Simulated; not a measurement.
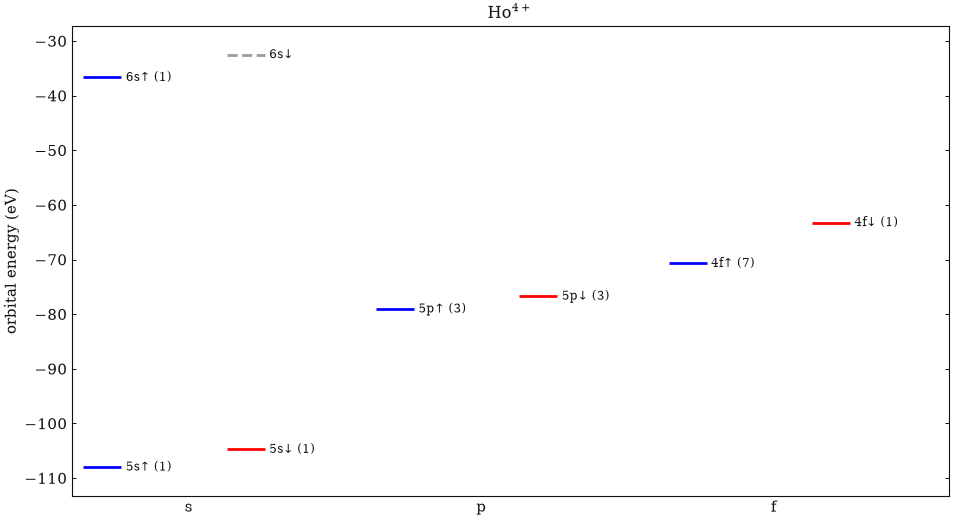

Fig. 1: The outer levels are drawn by angular momentum (occupations in brackets, up spins at the left of each column and down spins at the right, empty levels dashed). The highest occupied level is 6s up at −36.6 eV. The highest 5 occupied levels, from the top down, are 6s up (−36.6 eV), 4f down (−63.2 eV), 4f up (−70.7 eV), 5p down (−76.7 eV), 5p up (−79.1 eV). The lowest empty level drawn is 6s down at −32.6 eV. The largest exchange splitting (down less up) among the shells drawn in both spins is that of 4f, 7.48 eV.

# Run report: Ho⁴⁺, atomic calculation

Ho⁴⁺ (Z = 67, 63 electrons) in the configuration [Xe] 4f8 6s1 (high spin). Computed at this level: scalar-relativistic Kohn-Sham, r2SCAN, spin-polarised, spherical densities, finite nucleus (the in-house radial solver).

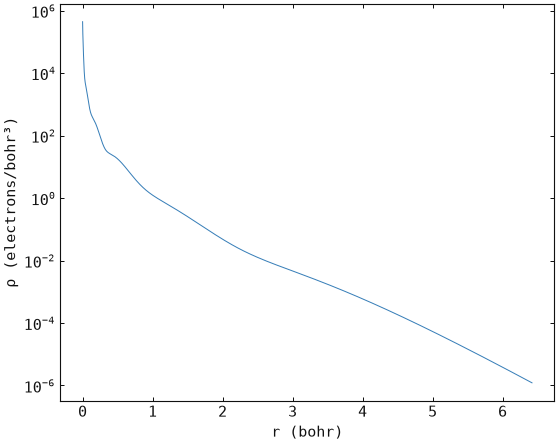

Fig. 2: The electron density ρ(r) on a logarithmic scale. The density falls from 440000 electrons/bohr³ at the inner end (r = 0.00075 bohr) to 0.001 at r = 3.76 bohr, a common measure of the size of an atom or ion. The highest occupied orbital, 6s up (⟨r⟩ = 2.67 bohr, −36.6 eV), is also the most diffuse and sets the fall-off far out: over the last part drawn ln ρ falls by 2.7 per bohr, against 2√(−2ε) = 3.3 for the pure exponential. The steps in the slope mark the shells; the radial density has its minima at 0.027, 0.12 and 0.34 bohr.

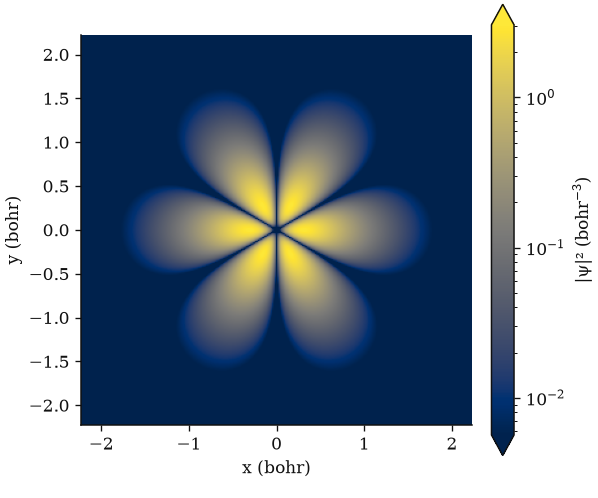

Fig. 3: One occupied orbital of down spin is shown. In the xy plane through the nucleus, the colour gives |ψ|² on a logarithmic scale. The radial function comes from the spherical calculation and is multiplied by a real spherical harmonic; the overall sign is chosen so that the largest lobe of P(r) is positive; at the scalar-relativistic level it is the large component. It is 4f(x(x²−3y²)) of down spin. It has three nodal planes that hold the z axis and no radial node. The maximum of P² lies at 0.511 bohr, ⟨r⟩ = 0.725 bohr, 90 % of the charge lies within 1.21 bohr, and the eigenvalue is −63.2 eV, with 1 electron in the shell for this spin.

These pictures come from the run below.

The input:
```
Z 67
configuration [Xe] 4f8 6s1
relativity scalar-relativistic
functional r2scan,r2scan
spin polarised
nucleus finite rms 5.2022 fm
c 137.035999084
```

Energies in input and log are in hartree, lengths in bohr (the nuclear radius in fm).

The program's output:
```
1s      1   1.0000       -2044.52705740
2s      1   1.0000        -344.91982047
2p      1   3.0000        -305.73033266
3s      1   1.0000         -79.45626537
3p      1   3.0000         -67.42075457
3d      1   5.0000         -52.12112200
4s      1   1.0000         -18.00599869
4p      1   3.0000         -14.00306726
4d      1   5.0000          -8.56993538
4f      1   7.0000          -2.59804932
5s      1   1.0000          -3.96803755
5p      1   3.0000          -2.90517363
6s      1   1.0000          -1.34681286
1s      2   1.0000       -2044.52595428
2s      2   1.0000        -344.91900572
2p      2   3.0000        -305.72893154
3s      2   1.0000         -79.31822552
3p      2   3.0000         -67.28254402
3d      2   5.0000         -52.01437801
4s      2   1.0000         -17.71209904
4p      2   3.0000         -13.71144749
4d      2   5.0000          -8.27945109
4f      2   1.0000          -2.32333268
5s      2   1.0000          -3.84900215
5p      2   3.0000          -2.81935561
6s      2   0.0000          -1.19700620
Etot -12612.604718377817
Ekin 13639.746883158863
Encl -30755.984742277557
Eh 4772.127620624446
Exc -268.4944798835703
err 3.943650933333123e-06
it 12
```

Orbitals:

```tsv
orbital	occupation	energy (eV)	⟨r⟩ (bohr)	outer maximum (bohr)
1s up	1	−55634.4	0.02074	0.0131
1s down	1	−55634.4	0.02074	0.0131
2s up	1	−9385.7	0.08808	0.0746
2s down	1	−9385.7	0.08808	0.0746
2p up	3	−8319.3	0.07808	0.0606
2p down	3	−8319.3	0.07808	0.0606
3s up	1	−2162.1	0.2297	0.211
3s down	1	−2158.4	0.2294	0.211
3p up	3	−1834.6	0.2288	0.208
3p down	3	−1830.9	0.2285	0.207
3d up	5	−1418.3	0.2081	0.170
3d down	5	−1415.4	0.2078	0.170
4s up	1	−489.968	0.5168	0.483
4s down	1	−481.971	0.5170	0.483
4p up	3	−381.043	0.5465	0.504
4p down	3	−373.107	0.5469	0.504
4d up	5	−233.200	0.5881	0.521
4d down	5	−225.295	0.5897	0.521
5s up	1	−107.976	1.194	1.09
5s down	1	−104.737	1.216	1.11
5p up	3	−79.054	1.354	1.22
5p down	3	−76.719	1.374	1.24
4f up	7	−70.697	0.7056	0.509
4f down	1	−63.221	0.7252	0.511
6s up	1	−36.649	2.668	2.52
6s down	0	−32.572	2.746	2.54
```

Slater integrals of the outer shells (hartree):

```
 integral   value
F0(6s,6s)  0.3366
F0(6s,4f)  0.4365
G3(6s,4f)  0.0186
F0(6s,5p)  0.4065
G1(6s,5p)  0.0374
F0(6s,5s)  0.4138
G0(6s,5s)  0.0225
F0(4f,4f)  1.3033
```

Results in brief:

| quantity | value |
| --- | --- |
| outcome | converged |
| total energy | −12612.6047 hartree |
| kinetic energy | 13639.7469 hartree |
| electron–nucleus energy | −30755.9847 hartree |
| Hartree energy | 4772.1276 hartree |
| exchange–correlation energy | −268.494480 hartree |
| radius at density 0.001 e/bohr³ | 3.76 bohr |
| SCF iterations | 12 |
| hardware | 1 CPU thread, shared host |

Run time: the run behind this took 0.17 s of wall time on one thread (processor not recorded).
